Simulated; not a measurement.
**SiPO (doublet): correlated methods under varied settings**

Aim: run SiPO (doublet) at one geometry under a spread of methods and options, and see what each costs and gives.

Method: the settings change from run to run; program: unnamed code, Gaussian basis.

35 further runs of the same task are left out: 11 for a known fault of the program, 11 that didn't finish, 13 set aside as unsound or not needed. Runs told in other sessions of the task aren't counted.

## (1) The geometry

The geometry is a PBE0/def2-TZVP stationary point (not a proven minimum) of the parent state, kept for this charge and spin.

3 atoms, charge 0, spin multiplicity 2.

Atoms are counted from 1 here; the program's logs count them from 0.

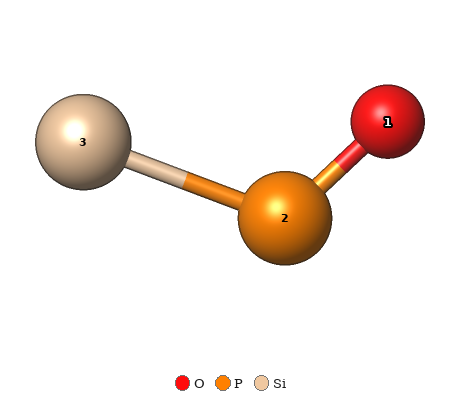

The geometry (oxygen red, phosphorus orange, silicon light orange); atoms are numbered from 1 in the order of the file.

## (2) HF (ROHF)/cc-pVDZ

Input file in.yaml:

```yaml
crystal:
  periodic: [false, false, false]
  atoms:
    - {symbol: O, position_ang: [0.000000, -0.621986, 1.603231]}
    - {symbol: P, position_ang: [0.000000, 0.473546, 0.601473]}
    - {symbol: Si, position_ang: [0.000000, -0.167920, -1.576637]}
basis:
  gaussian: {orbitals: cc-pVDZ}
magnetization: {spin_polarized: false, initial_magnetization: 1}
hamiltonian: {xc: hf}
scf: {lower_state_search: off}
output: {forces: true, orbitals: {seedname: orbitals}}
```

Started as:

```sh
dft run in.yaml --threads 1 --pin off --events-out ev --progress --plain --max-ram 2393MiB
```

Output:

```text
Functional definition: HF
  name "HF"
  cite "Fock, Z. Phys. 61, 126 (1930) doi:10.1007/BF01340294"
  parent pbe
  exchange = exact_x
  correlation = 0
these checks for a lower state are left out or cut short: stability, starts, cluster_reference, orbital_swaps, neighbouring_geometries, increment
505 factors; integrals over basis functions are off by at most 8.7e-4 eV
mean field evaluation 1: about -19163.0327 eV, gradient 4.0e1 eV
mean field evaluation 2: about -19163.0707 eV, gradient 4.0e1 eV
mean field evaluation 4: about -19167.6342 eV, gradient 4.2e0 eV
mean field evaluation 8: about -19167.8289 eV, gradient 8.2e-1 eV
mean field evaluation 16: about -19167.8542 eV, gradient 5.7e-5 eV
mean field -19167.85416889 eV, -704.4056482686 hartree, gradient 2.5e-6 eV, S^2 0.750000; 0 other end points of the search recorded, 0 dependent functions left out
the calculation of the forces begins
reference -19167.85416889 eV, -704.4056482686 hartree; 19, 18 occupied and 31, 32 virtual orbitals, 505 factors
Total energy: -19167.85416889 eV, -704.4056482686 hartree
Atom 0 at     0.000000    -0.621986     1.603231 Å, force    -0.000000    -0.018327     0.305343 eV/Å
Atom 1 at     0.000000     0.473546     0.601473 Å, force     0.000000    -0.475972    -1.490883 eV/Å
Atom 2 at     0.000000    -0.167920    -1.576637 Å, force    -0.000000     0.494299     1.185540 eV/Å
Dipole moment:    -0.000000     0.337982    -0.534683 e Å
Checks for a lower state left out: stability, starts, cluster_reference, orbital_swaps, neighbouring_geometries, increment
```

Wall time 0.64 s (1 thread of Arm Neoverse V1, shared host).

## (3) CCSD(T)/cc-pVDZ

Changes to in.yaml since step 2:

```diff
@@ -9,4 +9,4 @@
 magnetization: {spin_polarized: false, initial_magnetization: 1}
-hamiltonian: {xc: hf}
-scf: {lower_state_search: off}
-output: {forces: true, orbitals: {seedname: orbitals}}
+hamiltonian: {xc: {name: PBE}}
+correlation: {method: ccsd_t, electrons: all}
+scf: {lower_state_search: full}
```

Same command.

Output (excerpt; [...] marks lines left out):

```text
Functional definition: PBE
  name "PBE"
  cite "Perdew, Burke & Ernzerhof, Phys. Rev. Lett. 77, 3865 (1996) doi:10.1103/PhysRevLett.77.3865"
  parent pbe
[...]
505 factors; integrals over basis functions are off by at most 8.7e-4 eV
[...]
mean field -19200.14196755 eV, -705.5922029838 hartree, gradient 8.8e-7 eV, S^2 0.750000; 16 other end points of the search recorded, 0 dependent functions left out
[...]
unrestricted determinant -19168.59763409 eV, -704.4329701107 hartree, S^2 1.7242
reference -19166.92597495 eV, -704.3715377706 hartree; 19, 18 occupied and 31, 32 virtual orbitals, 505 factors
second order -11.96387157 eV of doubles, -0.87669300 eV of singles
cycle   1  -11.08708654 eV  change     1.7e0 eV  update   2.2e-1
[...]
cycle  17  -12.13519836 eV  change   -1.0e-5 eV  update   3.1e-5
perturbative correction -0.70550213 eV, -0.0259267250 hartree
Total energy: -19179.76667544 eV, -704.8434248098 hartree
```

Wall time 27 s (1 thread of Arm Neoverse V1, shared host).

From the report: correlation -12.8407 eV; T1 0.016; largest double amplitude 0.16. The orbitals are Kohn-Sham ones, so correlation energy and T1 don't compare with those on Hartree-Fock orbitals.

## (4) BCCD/cc-pVDZ

Changes to in.yaml since step 3:

```diff
@@ -10,3 +10,3 @@
 hamiltonian: {xc: {name: PBE}}
-correlation: {method: ccsd_t, electrons: all}
-scf: {lower_state_search: full}
+correlation: {method: bccd, electrons: outside_noble_gas}
+output: {forces: true}
```

Launched as before.

Output (excerpt; [...] marks lines left out):

```text
Functional definition: PBE
  name "PBE"
  cite "Perdew, Burke & Ernzerhof, Phys. Rev. Lett. 77, 3865 (1996) doi:10.1103/PhysRevLett.77.3865"
  parent pbe
[...]
505 factors; integrals over basis functions are off by at most 8.7e-4 eV
[...]
mean field -19200.14196755 eV, -705.5922029838 hartree, gradient 8.8e-7 eV, S^2 0.750000; 11 other end points of the search recorded, 0 dependent functions left out
[...]
unrestricted determinant -19168.59763409 eV, -704.4329701107 hartree, S^2 1.7242
11 core orbitals not correlated: weight in the atoms' cores, before any rotation towards them, 1.000 or more for the frozen orbitals, at most 0.000 for the correlated occupied ones
reference -19166.92597495 eV, -704.3715377706 hartree; 8, 7 occupied and 31, 32 virtual orbitals, 505 factors
second order -11.50676299 eV of doubles, -0.73317179 eV of singles
cycle   1  -10.62715252 eV  change     1.6e0 eV  update   2.2e-1
[...]
cycle  35  -11.65568740 eV  change    2.8e-8 eV  update   4.0e-8
WARN: the results are in doubt because among natural orbitals full CI differs from the method by -0.104 eV
[...]
the multipliers restart with 30 DIIS vectors
Total energy: -19178.58166235 eV, -704.7998763819 hartree
Atom 0 at     0.000000    -0.621986     1.603231 Å, force     0.000000    -1.831397     2.061408 eV/Å
Atom 1 at     0.000000     0.473546     0.601473 Å, force    -0.000000     1.428461    -2.769030 eV/Å
Atom 2 at     0.000000    -0.167920    -1.576637 Å, force     0.000000     0.402936     0.707622 eV/Å
Dipole moment:     0.000000     0.240553    -0.458079 e Å
In doubt: among natural orbitals full CI differs from the method by -0.104 eV
```

Wall time 69 s (1 thread of Arm Neoverse V1, shared host); peak memory 0.25 GiB.

From the report: correlation -11.6557 eV; largest double amplitude 0.16. Mind the lines of doubt at the end of the log.

## (5) BCCD on UHF/6-31G*

Input file in.yaml:

```yaml
crystal:
  periodic: [false, false, false]
  atoms:
    - {symbol: O, position_ang: [0.000000, -0.621986, 1.603231]}
    - {symbol: P, position_ang: [0.000000, 0.473546, 0.601473]}
    - {symbol: Si, position_ang: [0.000000, -0.167920, -1.576637]}
basis:
  gaussian: {orbitals: "6-31G*"}
magnetization: {spin_polarized: true, initial_magnetization: 1}
correlation: {method: bccd, electrons: outside_noble_gas}
scf: {lower_state_search: full}
```

Launched as before.

Output (excerpt; [...] marks lines left out):

```text
Functional definition: HF
  name "HF"
  cite "Fock, Z. Phys. 61, 126 (1930) doi:10.1007/BF01340294"
  parent pbe
[...]
457 factors; integrals over basis functions are off by at most 7.7e-4 eV
[...]
mean field -19167.83369717 eV, -704.4048959467 hartree, gradient 8.6e-6 eV, S^2 1.565046; 55 other end points of the search recorded, 0 dependent functions left out
determinant -19167.83369717 eV, -704.4048959467 hartree, with singles and doubles -19177.52968473 eV, -704.7612169174 hartree
determinant -19167.82257561 eV, -704.4044872368 hartree, with singles and doubles -19177.56524789 eV, -704.7625238395 hartree
determinant -19167.69167467 eV, -704.3996767162 hartree, with singles and doubles -19177.54988695 eV, -704.7619593350 hartree
determinant -19167.60718187 eV, -704.3965716630 hartree, with singles and doubles -19177.28399653 eV, -704.7521880425 hartree
[...]
determinant -19167.29888947 eV, -704.3852421262 hartree, with singles and doubles -19177.41721048 eV, -704.7570835651 hartree
determinant -19167.12477371 eV, -704.3788434902 hartree, with singles and doubles -19177.10221031 eV, -704.7455075222 hartree
determinant -19167.11500334 eV, -704.3784844355 hartree, with singles and doubles -19177.42832502 eV, -704.7574920165 hartree
determinant -19167.09787705 eV, -704.3778550559 hartree, with singles and doubles -19177.04639074 eV, -704.7434561907 hartree
11 core orbitals not correlated: weight in the atoms' cores, before any rotation towards them, 1.000 or more for the frozen orbitals, at most 0.000 for the correlated occupied ones
reference -19167.82257561 eV, -704.4044872368 hartree; 8, 7 occupied and 34, 35 virtual orbitals, 457 factors
second order -8.66143271 eV of doubles, -0.00000000 eV of singles
cycle   1  -9.69925465 eV  change    7.0e-2 eV  update   3.3e-2
[...]
cycle  23  -9.72300550 eV  change   -3.2e-6 eV  update   9.5e-6
Total energy: -19177.54558110 eV, -704.7618010983 hartree
```

Run time: 94 s. Hardware: 1 thread of Arm Neoverse V1, shared host.

From the report: ⟨S²⟩ of the determinant 1.485 (pure doublet: 0.75); correlation -9.7230 eV; largest double amplitude 0.07. The determinant of BCCD (⟨S²⟩ 1.48) is far from a pure spin state, so its energy mixes those of several spin states; that is harmless only where they are near-degenerate.

## (6) All runs side by side

 † marks a result that the program doubts.

```
                            level         correlated  functions  energy (eV)    time
                HF (ROHF)/cc-pVDZ                            50  -19167.8542  0.64 s
CCSD(T)/cc-pVDZ (on PBE orbitals)                all         50  -19179.7667    27 s
 BCCD/cc-pVDZ (on PBE orbitals) †  outside noble gas         50  -19178.5817    69 s
               BCCD on UHF/6-31G*  outside noble gas         53  -19177.5456    94 s
```

## (7) Outcome

| quantity | value |
| --- | --- |
| runs | 4 |
| quickest | HF (ROHF)/cc-pVDZ, 0.64 s |
| slowest | BCCD on UHF/6-31G*, 94 s |

In words: Total energies in different bases, with other cores or another treatment of relativity can't be set against each other. BCCD on UHF/6-31G* took 147 times as long as HF (ROHF)/cc-pVDZ; the jobs differ in more than the method.
